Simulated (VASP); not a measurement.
**Run report: SnO, single-point calculation (part 1 of 2)**

System: SnO (Cmc2₁, 8 atoms in the cell).
Method: Kohn-Sham DFT of a periodic cell, PBE, VASP PAW PBE potentials, hard, no spin polarisation (VASP 6.6.1).

The structure derives from an entry of the Crystallography Open Database. It belongs to a series of runs on one base structure; here: grid = ENCUT=900 k=9x9x3 ISMEAR=0 SIGMA=0.05 PREC=Accurate EDIFF=1e-07 LREAL=False ADDGRID=False LASPH=True.

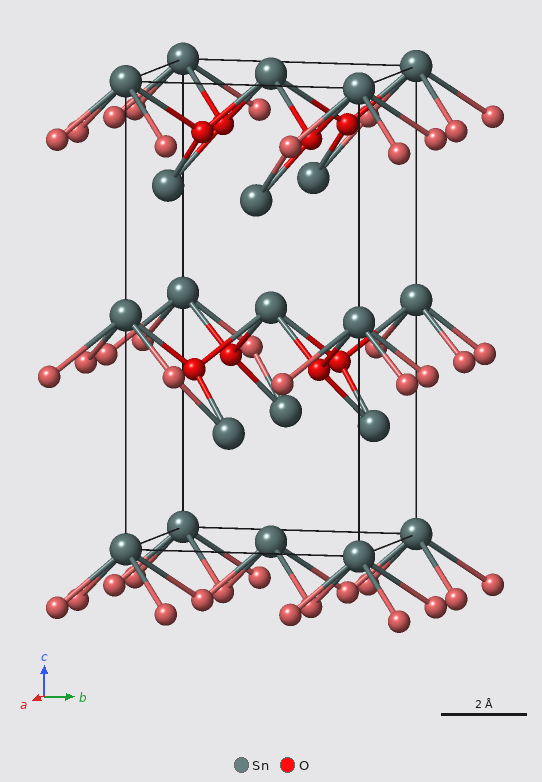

Fig. 1: The structure as given in the input (ball-and-stick view of the cell 2 times as large as that of the calculation, set on its symmetry axes, seen slightly off an axis; neighbours outside the cell are drawn fainter).

**INCAR**
```
  ADDGRID = False
  ALGO = Normal
  EDIFF = 1E-7
  ENCUT = 900
  GGA = PE
  ISIF = 2
  ISMEAR = 0
  LASPH = True
  LCHARG = False
  LREAL = False
  LWAVE = False
  NELM = 100
  PREC = Accurate
  SIGMA = 0.05
```

**KPOINTS**
```
k-points
0
Gamma
  9 9 3
```

**POSCAR**
```
SnO
1.0
    2.5000000000     -2.8600000000      0.0000000000
    2.5000000000      2.8600000000      0.0000000000
    0.0000000000      0.0000000000     11.1200000000
Sn O
4 4
Direct
    0.5590000000      0.4410000000      0.2460000000
    0.4410000000      0.5590000000      0.7460000000
    0.0000000000      0.0000000000      0.5000000000
    0.0000000000      0.0000000000      0.0000000000
    0.9300000000      0.4300000000      0.1200000000
    0.0700000000      0.5700000000      0.6200000000
    0.5700000000      0.0700000000      0.1200000000
    0.4300000000      0.9300000000      0.6200000000
```

Run as:
```bash
cat potpaw_PBE.64/Sn_d/POTCAR potpaw_PBE.64/O_h/POTCAR > POTCAR
mpirun -np 1 vasp_std > vasp.out
```

**OSZICAR**
```
N       E                     dE             d eps       ncg     rms          rms(c)
DAV:   1     0.131046482690E+04    0.13105E+04   -0.51373E+04  5296   0.340E+03
DAV:   2     0.285691385242E+03   -0.10248E+04   -0.99143E+03  4808   0.947E+02
DAV:   3     0.529379863851E+01   -0.28040E+03   -0.26529E+03  5912   0.304E+02
DAV:   4    -0.458840069484E+02   -0.51178E+02   -0.48146E+02  6576   0.111E+02
DAV:   5    -0.479673659490E+02   -0.20834E+01   -0.20701E+01  5704   0.228E+01    0.197E+01
DAV:   6    -0.395314618606E+02    0.84359E+01   -0.51938E+01  7776   0.659E+01    0.137E+01
DAV:   7    -0.379375731701E+02    0.15939E+01   -0.11550E+01  7080   0.202E+01    0.382E+00
DAV:   8    -0.378971833579E+02    0.40390E-01   -0.13974E+00  6384   0.718E+00    0.229E+00
DAV:   9    -0.379169605813E+02   -0.19777E-01   -0.28210E-01  8336   0.426E+00    0.215E+00
DAV:  10    -0.378614296957E+02    0.55531E-01   -0.17083E-01  7776   0.378E+00    0.370E-01
DAV:  11    -0.378626849124E+02   -0.12552E-02   -0.17558E-02  6336   0.927E-01    0.225E-01
DAV:  12    -0.378630075934E+02   -0.32268E-03   -0.30081E-03  6040   0.334E-01    0.103E-01
DAV:  13    -0.378630063779E+02    0.12155E-05   -0.27318E-04  7472   0.115E-01    0.669E-02
DAV:  14    -0.378629715941E+02    0.34784E-04   -0.68385E-05  7136   0.458E-02    0.227E-02
DAV:  15    -0.378629698547E+02    0.17394E-05   -0.42940E-05  7696   0.412E-02    0.153E-02
DAV:  16    -0.378629687017E+02    0.11530E-05   -0.88536E-06  6456   0.191E-02    0.628E-03
DAV:  17    -0.378629686179E+02    0.83801E-07   -0.13956E-06  5048   0.694E-03    0.511E-03
DAV:  18    -0.378629684059E+02    0.21199E-06   -0.61626E-07  5304   0.677E-03    0.110E-03
DAV:  19    -0.378629684168E+02   -0.10919E-07   -0.11127E-07  3680   0.217E-03
   1 F= -.37862968E+02 E0= -.37860593E+02  d E =-.475083E-02
```

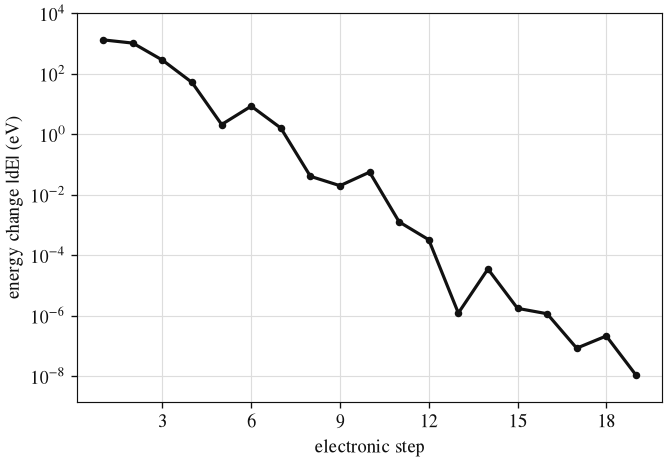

Fig. 2: Convergence of the self-consistent field: energy change |dE| against the electronic step. It takes 19 electronic steps. The density is held fixed in the first few steps, and dE rises again when its update begins.

**Parts of OUTCAR**
```
EDIFF = 1E-7
   ENCUT = 900
   GGA = PE
   ISIF = 2
   ISMEAR = 0
   LASPH = True
   LREAL = False
   NELM = 100
   PREC = Accurate

 Found     50 irreducible k-points:

 Following reciprocal coordinates:
            Coordinates               Weight
  0.000000  0.000000  0.000000      1.000000
  0.111111 -0.000000  0.000000      4.000000
  0.222222 -0.000000  0.000000      4.000000
  0.333333  0.000000  0.000000      4.000000
  0.444444 -0.000000  0.000000      4.000000
  0.111111  0.111111  0.000000      2.000000
   k-points           NKPTS =     50   k-points in BZ     NKDIM =     50   number of bands    NBANDS=     48
   number of dos      NEDOS =    301   number of ions     NIONS =      8
   total plane-waves  NPLWV = 179200
   dimension x,y,z NGX =    40 NGY =   40 NGZ =  112
   dimension x,y,z NGXF=    80 NGYF=   80 NGZF=  224
   ions per type =               4   4
   NGX,Y,Z   is equivalent  to a cutoff of  17.51, 17.51, 16.74 a.u.
   NGXF,Y,Z  is equivalent  to a cutoff of  35.01, 35.01, 33.49 a.u.
 SYSTEM =  unknown system
   PREC   = accura    normal or accurate (medium, high low for compatibility)
   ISTART =      0    job   : 0-new  1-cont  2-samecut
   ICHARG =      2    charge: 1-file 2-atom 10-const
   ISPIN  =      1    spin polarized calculation?
   LNONCOLLINEAR =      F non collinear calculations
   LSORBIT =      F    spin-orbit coupling
   LASPH  =      T    aspherical Exc in radial PAW
   ENCUT  =  900.0 eV  66.15 Ry    8.13 a.u.   9.29  9.29 27.20*2*pi/ulx,y,z
   NELM   =    100;   NELMIN=  2; NELMDL= -5     # of ELM steps
   EDIFF  = 0.1E-06   stopping-criterion for ELM
   LREAL  =      F    real-space projection
   EDIFFG = 0.1E-05   stopping-criterion for IOM
   NSW    =      0    number of steps for IOM
   IBRION =     -1    ionic relax: 0-MD 1-quasi-New 2-CG
   NFREE  =      0    steps in history (QN), initial steepest desc. (CG)
   ISIF   =      2    stress and relaxation
   ISYM   =      2    0-nonsym 1-usesym 2-fastsym
   POTIM  = 0.5000    time-step for ionic-motion
   TEBEG  =    0.0;   TEEND  =   0.0 temperature during run
   PSTRESS=    0.0 pullay stress
   NELECT =      80.0000    total number of electrons
   NUPDOWN=      -1.0000    fix difference up-down
   EMIN   =  10.00;   EMAX   =-10.00  energy-range for DOS
   EFERMI =   0.00;   METHOD = LEGACY
   ISMEAR =     0;   SIGMA  =   0.05  broadening in eV -4-tet -1-fermi 0-gaus
   EFERMI_NEDOS =   21; number of points for ismear=-14 and -15
   IALGO  =     38    algorithm
   IMIX   =      4    mixing-type and parameters
     AMIX     =   0.40;   BMIX     =  1.00
     AMIX_MAG =   1.60;   BMIX_MAG =  1.00
  volume/ion in A,a.u.               =      19.88       134.14
  Fermi-wavevector in a.u.,A,eV,Ry     =   1.302041  2.460500 23.066092  1.695310
  Thomas-Fermi vector in A             =   2.433135
   LORBIT       =      0    0 simple, 1 ext, 2 COOP (PROOUT), +10 PAW based schemes
   GGA     = PE    functional components
   LHFCALC =     F    Hartree Fock is set to
   AEXX    =    0.0000 exact exchange contribution
   IVDW    =     0    specifies the selected vdW correction
   LEPSILON=     F    determine dielectric tensor
   LRPA    =     F    only Hartree local field effects (RPA)
 non-spin polarized calculation
 Gauss-broadening in eV      SIGMA  =   0.05
  energy-cutoff  :      900.00
  volume of cell :      159.02
 maximum number of plane-waves:      9777
 NGX is ok and might be reduce to    40
   NGX = 19   NGY = 19   NGZ = 55

 number of electron      80.0000008 magnetization

 Free energy of the ion-electron system (eV)
  ---------------------------------------------------
  ext. energy  EPLUGINS =         0.00000000
  ---------------------------------------------------
  free energy    TOTEN  =       -37.86296842 eV

  energy without entropy =      -37.85821759  energy(sigma->0) =      -37.86059300

 E-fermi :   6.5299     XC(G=0):  -9.6273     alpha+bet :-11.1529

 val. band max:        6.5242355230   @ k =  -0.4444   0.4444   0.0000
 cond. band min:       6.5372236325   @ k =   0.4444   0.4444   0.3333
 fundamental gap:      0.0129881095
 Fermi energy:         6.5299041466

 k-point     1 :       0.0000    0.0000    0.0000
  band No.  band energies     occupation
      1     -16.2360      2.00000
      2     -16.2319      2.00000
      3     -15.8428      2.00000
      4     -15.8374      2.00000
      5     -15.6490      2.00000
      6     -15.6442      2.00000
      7     -15.6261      2.00000
      8     -15.6244      2.00000
      9     -15.6188      2.00000
     10     -15.5994      2.00000
     11     -15.5950      2.00000
     12     -15.5779      2.00000
     13     -15.5603      2.00000
     14     -15.5484      2.00000
     15     -15.5483      2.00000
     16     -15.5413      2.00000
     17     -15.5211      2.00000
     18     -15.5161      2.00000
     19     -15.4524      2.00000
     20     -15.4522      2.00000
     21     -13.9955      2.00000
     22     -13.9926      2.00000
     23     -10.4667      2.00000
     24     -10.4656      2.00000
     25      -3.4455      2.00000
     26      -2.6688      2.00000
     27      -1.3042      2.00000
     28      -0.3477      2.00000
     29       0.1980      2.00000
     30       1.4310      2.00000
     31       1.4870      2.00000
     32       1.5082      2.00000
     33       1.9343      2.00000
     34       2.0010      2.00000
     35       2.7040      2.00000
     36       3.2474      2.00000
     37       3.2634      2.00000
     38       4.9629      2.00000
     39       6.4508      1.97480
     40       6.4863      1.78240
     41       7.3982      0.00000
     42       8.7632      0.00000
     43       8.8529      0.00000
     44       9.1282      0.00000
     45       9.5278      0.00000
     46      10.0595      0.00000
     47      10.7809      0.00000
     48      10.9460      0.00000

 k-point     2 :       0.1111   -0.0000    0.0000
  band No.  band energies     occupation
      1     -16.2465      2.00000
      2     -16.2418      2.00000
      3     -15.8363      2.00000
      4     -15.8303      2.00000
      5     -15.6460      2.00000
      6     -15.6424      2.00000
      7     -15.6270      2.00000
      8     -15.6256      2.00000
      9     -15.6174      2.00000
     10     -15.6003      2.00000
     11     -15.5956      2.00000
     12     -15.5801      2.00000
     13     -15.5632      2.00000
     14     -15.5471      2.00000
     15     -15.5449      2.00000
     16     -15.5445      2.00000
     17     -15.5204      2.00000
     18     -15.5158      2.00000
     19     -15.4511      2.00000
     20     -15.4506      2.00000
     21     -13.9481      2.00000
     22     -13.9458      2.00000
     23     -10.5119      2.00000
     24     -10.5106      2.00000
     25      -3.3784      2.00000
     26      -2.6503      2.00000
     27      -1.2135      2.00000
     28      -0.2693      2.00000
     29       0.2304      2.00000
     30       1.1292      2.00000
     31       1.2507      2.00000
     32       1.6746      2.00000
     33       1.8632      2.00000
     34       2.3446      2.00000
     35       2.6368      2.00000
     36       3.1040      2.00000
     37       3.2731      2.00000
     38       4.9651      2.00000
     39       6.1143      2.00000
     40       6.3286      2.00000
     41       7.7620      0.00000
     42       8.1537      0.00000
     43       8.7634      0.00000
     44       8.9660      0.00000
     45       9.5200      0.00000
     46       9.8916      0.00000
     47      10.5204      0.00000
     48      10.9448      0.00000
```

Time and hardware: the PBE single point behind this (8 atoms in its input) took 13 min of wall time on one MPI rank of AMD EPYC 9R45 (Zen 5). The host was shared with other jobs.
